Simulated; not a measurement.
# Sb_N-Si_Al (0) in a 72-atom cell of AlN (P6_3mc), part 2 of 2

Wanted: the geometry of Sb_N-Si_Al at charge 0 in AlN (P6_3mc), and the states that it brings. We take a cell of 72 host atoms with 1 N and 1 Al taken out and 1 Sb and 1 Si put in.

Plane-wave PAW DFT, r2SCAN; relaxation and single points of a defect supercell.

So far: The starting structure; Geometry, r2SCAN.

## (2) Geometry, r2SCAN (continued)

Level of this step: plane-wave PAW DFT, r2SCAN; relaxation of all atoms of a defect supercell; PAW set soft_1.

Step by step:

```tsv
step	energy less that of the first step (eV)	largest force component (eV/Å)
1	0.0000	19.8127
2	-10.7976	9.3100
3	-15.0617	3.6424
4	-16.9058	0.7966
5	-17.0165	0.4476
6	-17.0354	0.0791
7	-17.0366	0.0263
8	-17.0366	0.0258
9	-17.0368	0.0040
```

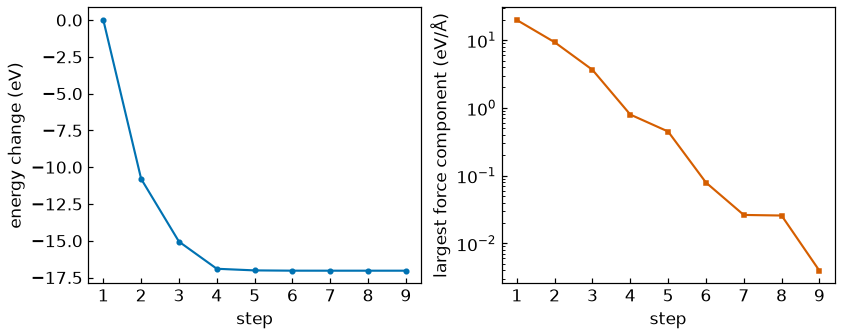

Energy and largest force along the relaxation.

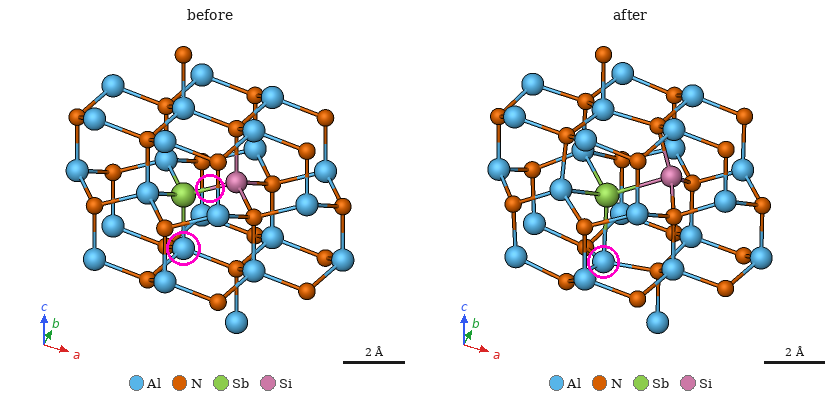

Before and after: the atoms that start within 5 Å of the centre. Al33, which moves most, is ringed if it is among them. A ring with no atom in it marks the empty centre.

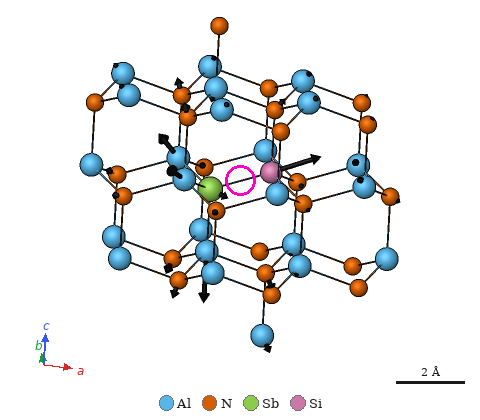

Displacements in the relaxation from the typed sites near the centre, exaggerated, the mean shift taken out; the longest in the cell stands for 0.56 Å. A ring marks the centre wherever it is empty.

The atoms that moved most (Å, from the sites as typed, ahead of the random displacement, the mean shift of all atoms taken out):

```tsv
atom	dx	dy	dz	length
Al33	-0.002	-0.003	-0.560	0.560
Si58	0.453	0.261	0.195	0.558
Al26	-0.013	-0.356	0.171	0.396
Al34	-0.311	0.169	0.171	0.393
N60	0.067	0.036	-0.160	0.177
N28	-0.007	-0.080	-0.139	0.161
N36	-0.067	0.029	-0.138	0.156
N32	-0.001	-0.080	0.132	0.155
```

The largest force component ends at 0.0040 eV/Å, within the tolerance of 0.02 eV/Å. The energy fell by 17.04 eV, counted from the randomly displaced start.

Neighbours of the ideal centre at the end:

```tsv
atom	distance (Å)
Sb35	0.857
Si58	1.498
N59	2.429
N67	2.432
N64	2.472
Al34	2.756
Al26	2.757
Al37	2.870
Al33	2.898
```

## (3) Levels and charges at this geometry

Defect states can disperse in a cell of this size, so the energy is taken again at a 2×2×2 shifted mesh, on the relaxed structure. This run also reports how far each state near the gap is spread, and the spin density at the nuclei.

The sampling is now a 2×2×2 shifted mesh.

The input, q0_M1.point/input.yaml:

```yaml
crystal:
  checkpoint: "../q0_M1.relax.run"
  host: checkpoint
basis:
  ecutwfc: 500
  xc_grid: 2
hamiltonian:
  xc: r2scan
  pseudopotentials: { kind: paw, paw: { folder: soft_1 } }
kpoints:
  mp_grid: { grid: [2, 2, 2], shift: [0.5, 0.5, 0.5] }
magnetization:
  spin_polarized: true
  initial_magnetization: 1
  spin_locking: { lock_magnetization: hard }
scf:
  occupations: { method: fermi_dirac, width: 0.01 }
  max_iter: 80
output:
  forces: true
  eigenvalues: true
  charged_corrections:
    epsilon: [4.49, 4.49, 4.72]
    static_epsilon: [8.15, 8.15, 9.65]
    defect_position: [0.666667, 0.5, 0.47]
  eigenstates: { localisation: true }
  populations: true
  efg: {}
checkpoint:
  read: "../q0_M1.relax.run"
  write: "../q0_M1.point.run"
  compress: false
  write_wavefunctions: false
  write_every: 100000
```

Run with:

```
dft run input.yaml --threads 4 --pin off --max-ram 7536MiB --backend cpu --events-out ev --progress --plain --runs-dir out
```

Numbers of over 12 decimals in the logs are rounded to 6 here.

The log of the run:

```text
[...]
crystal.checkpoint: the structure is that of <dir>, a `relax` run, at its step 9: its result, under r2scan at a charge of 0 e; 72 atoms read, 0 with a starting moment; crystal.structure_sha256 for this input is
Sb: output.efg is read without spin–orbit coupling, which moves field gradients at and beside such atoms by some per cent and up to a factor of two; PAW files take it under magnetization.noncollinear and magnetization.spin_orbit
[...]
Crystal: 72 atoms, lattice volume = 748.907 Å³
Basis set: ecut = 500 eV, 18913 PW (Γ), exchange–correlation on 144×144×150 points (8 copies of the dense FFT grid, shifted against one another)
Bands: 222, of which v1, the nominal top of the filled ones, is band 150 counted from 1 (149 counted from 0)
Symmetry: 1 space group operations
[...]
k-points: 4 of 8 (time reversal used)
[...]
Stability of the state it starts from, as read at its close in the collinear treatment: not read, because the mixer in use, unlike msr1, does not test its closes by its own steps (another_mixer); its run was given moments
Starting moments: Σ|m| = 1 μB on 72 of 72 sites; this step starts from the density that it was given
[...]
SCF iter   9: F=-39626.546205 eV  HF=-39626.546205 eV  |F-HF|=2.08e-9  |Δ(HF+E_count)|=   9.61e-9  Δρ=7.61e-7 (↑7.56e-7 ↓7.61e-7)  dr2=1.26e-8  dr2_τ=1.15e-10  dr2_m=2.11e-10  M=1.000 μB ∫|m|=1.109 μB  ethr=1.65e-11  ⟨swp⟩=3.0  Hψ=3880  notcnv=0
SCF 1 converged in 9 iterations: F = -39626.546205 eV  dr2 = 1.26e-8
[...]
this state was not tested for a lower state beside it, because the mixer in use, unlike msr1, does not test its closes by its own steps (another_mixer; see scf.mixing.algorithm and scf.lower_state_search)
SCF converged after 9 iterations
Magnetization: 1.0000 μB (150.0000 up, 149.0000 down)
Absolute magnetization: 1.1139 μB (∫|ρ↑−ρ↓|, with the PAW one-centre terms)
[...]
Per-site moments (μB) at R_I (Å): [(2.831795685710221e-5, 0.779121), (4.931638395886197e-5, 0.780652), (-3.803261859118907e-5, 0.765544), [... 69 left out ...]
Free energy (F): -39626.546205 eV
[...]
Internal energy: -39626.546205 eV  (E = F + TS)
E sigma→0 (E₀):  -39626.546205 eV
Fermi energy:    11.381714 (↑ 11.624426, ↓ 10.634977) eV
[...]
--- Forces (eV/Å), atoms counted from 1 ---
  atom   1  Al     0.02546083    -0.02382716    -0.03635467
  atom   2  Al    -0.04520128     0.01614343    -0.01845519
  [... 23 atoms left out ...]
  atom  26  Al    -0.02038089     0.04193694    -0.02851509
  [... 6 atoms left out ...]
  atom  33  Al     0.02861404    -0.01868145    -0.01130001
  atom  34  Al    -0.01732509     0.01501485    -0.03716624
  atom  35  Sb     0.04110077    -0.00329550     0.03179269
  [... 1 atom left out ...]
  atom  37  Al     0.01858481    -0.03388036    -0.01290008
  [... 20 atoms left out ...]
  atom  58  Si    -0.07291517    -0.02933685    -0.02624603
  atom  59  N      0.00868052     0.01519010     0.06115821
  atom  60  N     -0.04934883     0.01512610    -0.00440590
  [... 3 atoms left out ...]
  atom  64  N     -0.00355715     0.01344992    -0.03176431
  [... 2 atoms left out ...]
  atom  67  N      0.07641895    -0.01152421     0.02924652
  [... 5 atoms left out ...]
  max |Σ_I F_I| component: 2.27e-2 eV/Å
--- PAW observables at the nuclei: V_zz in 10²¹ V/m², potentials from the cell's mean, atoms counted from 1 ---
  [... 50 lines on atoms farther from the defect left out ...]
  atom  26  Al V_zz =    +1.351483   η = 0.6909   by run symmetry: allowed
            electrostatic potential = -1231.861100 V   contact ρ = 10109.322585 e/Å³   contact ρ_s (e/Å³): all electrons -0.005432, valence -0.005316
  [... 12 lines on atoms farther from the defect left out ...]
  atom  33  Al V_zz =    +2.849111   η = 0.0513   by run symmetry: allowed
[...]
atom  34  Al V_zz =    +1.295099   η = 0.6968   by run symmetry: allowed
[...]
atom  35  Sb V_zz =   +11.603936   η = 0.8393   by run symmetry: allowed
[...]
atom  37  Al V_zz =    +1.972050   η = 0.3700   by run symmetry: allowed
[...]
atom  58  Si V_zz =    -5.127094   η = 0.2257   by run symmetry: allowed
[...]
atom  59  N  V_zz =    -2.693392   η = 0.7012   by run symmetry: allowed
[...]
atom  60  N  V_zz =    -1.948499   η = 0.4793   by run symmetry: allowed
[...]
atom  64  N  V_zz =    +2.370582   η = 0.7656   by run symmetry: allowed
[...]
atom  67  N  V_zz =    -2.735935   η = 0.6895   by run symmetry: allowed
[...]
--- Band table (eV; the first three rows and the last of 8) ---
[...]
[... further k-points left out ...]
--- Löwdin populations: 72 sites ---
  site symbol       q [e]    m [muB]
     0     Al      1.8547     0.0010
     1     Al      1.8480     0.0004
  [... 23 atoms left out ...]
    25     Al      2.0772     0.0002
  [... 6 atoms left out ...]
    32     Al      2.0489     0.0007
    33     Al      2.0788     0.0002
    34     Sb     15.1522     0.0153
  [... 1 atom left out ...]
    36     Al      1.8761     0.0155
  [... 20 atoms left out ...]
    57     Si      3.0868     0.3366
    58      N      6.0155     0.0939
    59      N      6.0815    -0.0003
  [... 3 atoms left out ...]
    63      N      6.0014     0.0598
  [... 2 atoms left out ...]
    66      N      6.0158     0.0941
  [... 5 atoms left out ...]
  spilling = 0.008626 (of n_electrons = 299.000000)
```

Elapsed: 3.5 min, on 4 threads of Arm Neoverse V1, shared host; peak memory 4.7 GiB; 14 min of CPU time.

Under r2SCAN at a 2×2×2 shifted mesh the largest force component on this structure is 0.10 eV/Å.

States next to the filling edge at the first k-point, on the run's own zero (eigenstates.tsv). The participation number counts the atoms that a state is spread over, of 72; bands count from 0.

```tsv
spin	band	energy (eV)	occupation	participation	largest share on	share
down	143	6.839	1.00	35.6	N44	0.07
down	144	6.909	1.00	36.7	N15	0.05
down	145	6.988	1.00	38.2	N51	0.05
down	146	8.375	1.00	7.6	Sb35	0.30
down	147	8.707	1.00	7.0	Sb35	0.33
down	148	8.879	1.00	6.1	Sb35	0.36
down	149	12.407	0.00	11.5	Si58	0.24
down	150	13.008	0.00	41.7	Al34	0.09
down	151	13.102	0.00	44.4	Al26	0.07
down	152	13.281	0.00	49.8	Al34	0.06
down	153	13.332	0.00	61.8	Al26	0.03
up	144	6.901	1.00	36.4	N12	0.05
up	145	6.976	1.00	38.0	N51	0.05
up	146	8.316	1.00	7.8	Sb35	0.29
up	147	8.697	1.00	7.0	Sb35	0.33
up	148	8.868	1.00	6.1	Sb35	0.36
up	149	10.482	1.00	8.1	Si58	0.29
up	150	12.974	0.00	37.6	Al34	0.09
up	151	13.067	0.00	50.4	Al26	0.06
up	152	13.255	0.00	46.9	Al34	0.07
up	153	13.302	0.00	61.0	Al26	0.03
up	154	13.486	0.00	66.0	Al57	0.02
```

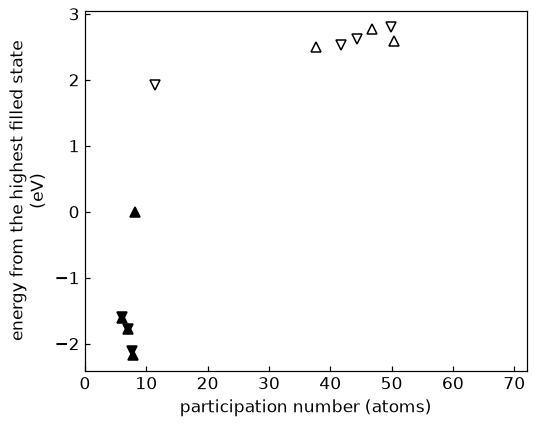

States next to the filling edge at the first k-point: energy against spread. Filled marks are occupied, open marks empty; triangles up and down are the spins.

Under r2SCAN at the first k-point of a 2×2×2 shifted mesh, the highest filled state is spin up, spread over 8 of 72 atoms, and the lowest empty one, 1.92 eV above it, is spin down, spread over 11 of 72 atoms.

Löwdin populations of the atoms near the centre, and their excess over far atoms of the same element, which can also hold differences between inequivalent host sites (the log counts sites from 0):

```tsv
atom	distance from the centre (Å)	electrons	excess
Sb35	0.86	15.152	-
Si58	1.50	3.087	-
N59	2.43	6.015	-0.056
N67	2.43	6.016	-0.056
N64	2.47	6.001	-0.070
Al34	2.76	2.079	0.218
Al26	2.76	2.077	0.216
Al37	2.87	1.876	0.015
```

The largest moments in the atoms' spheres: Si58 0.08, N67 0.07, N59 0.07, N64 0.05, N19 0.03, N16 0.02 μB.

Contact couplings A = (2/3) μ0 ge μB gN μN ρs / (2S h), for each element's most abundant magnetic isotope:

```tsv
atom	isotope	distance from the centre (Å)	contact spin density (e/Å³)	A (MHz)
Si58	29Si	1.50	3.21	-422.9
N59	14N	2.43	0.937	44.9
N67	14N	2.43	0.935	44.7
Al37	27Al	2.87	0.254	43.8
N64	14N	2.47	0.770	36.9
Al5	27Al	4.86	0.116	20.0
Al13	27Al	4.86	0.115	19.9
Al66	27Al	3.25	0.0986	17.0
Al50	27Al	3.24	0.0986	17.0
N19	14N	4.54	0.338	16.2
```

From the caveats of place-levels on the r2SCAN run of this state at a 2×2×2 shifted mesh, each cut to its opening words:

- charge 0 (1 μB): its displacements don't fall off away from the defect: farther atoms stand 0.026 Å off the host's places
- charge 0 (1 μB): flagged: stability check not made

## (4) Summary of results

| Quantity | Value |
| --- | --- |
| charge | 0 |
| total moment | 1.00 μB, locked in the input |
| energy gained in the first finished relaxation of this state as set up | 17.04 eV, from the randomly displaced start |
| largest displacement from the ideal sites | 0.56 Å |
| atoms nearest to the centre | Sb 0.86, Si 1.50, N 2.43, N 2.43, N 2.47, Al 2.76, Al 2.76 Å |
| highest filled state at the first k-point | spin up, spread over 8 of 72 atoms |
| lowest empty state at the first k-point | 1.92 eV above it, spin down, spread over 11 of 72 atoms |
| largest contact hyperfine coupling | -423 MHz (29Si, Si58) |

What this shows: At charge 0 the cell relaxes by 17.04 eV from its start (a figure that depends in part on that start) in its first finished relaxation; after the last one (r2SCAN) atoms stand up to 0.56 Å from the ideal sites; at the first k-point the highest filled state is spread over 8 of 72 atoms and the lowest empty one lies 1.92 eV above it. place-levels (r2SCAN) holds charge 0 at 1 μB, and puts (+1/0) at 3.84 eV and (0/−1) at 4.22 eV above the valence top, with a gap of 4.88 eV. The energy fell by 17.037 eV from the randomly displaced start; against the sites as typed, Al33 ends farthest off, by 0.56 Å, once the mean shift is taken out. What this leaves open: r2SCAN makes the gap too small and tends to spread out bound carriers; spin–orbit coupling, which can matter with heavy atoms, is left out.

[Logs are printed without paths, hosts, clocks, repeated set-up lines and the standing remarks that a program may print on its own settings, such as how far it seeks lower states.]

[Hosts, paths, dates, database ids (printed as entryN), source tags and the programs' standing remarks are cut or masked in the printed files.]

[A defect's name tells the site on which it was built; relaxed atoms can leave that site.]

[For some hosts the program warned that the k-mesh of the response run may be too coarse for force constants and the static dielectric constant; such warnings are not shown here.]
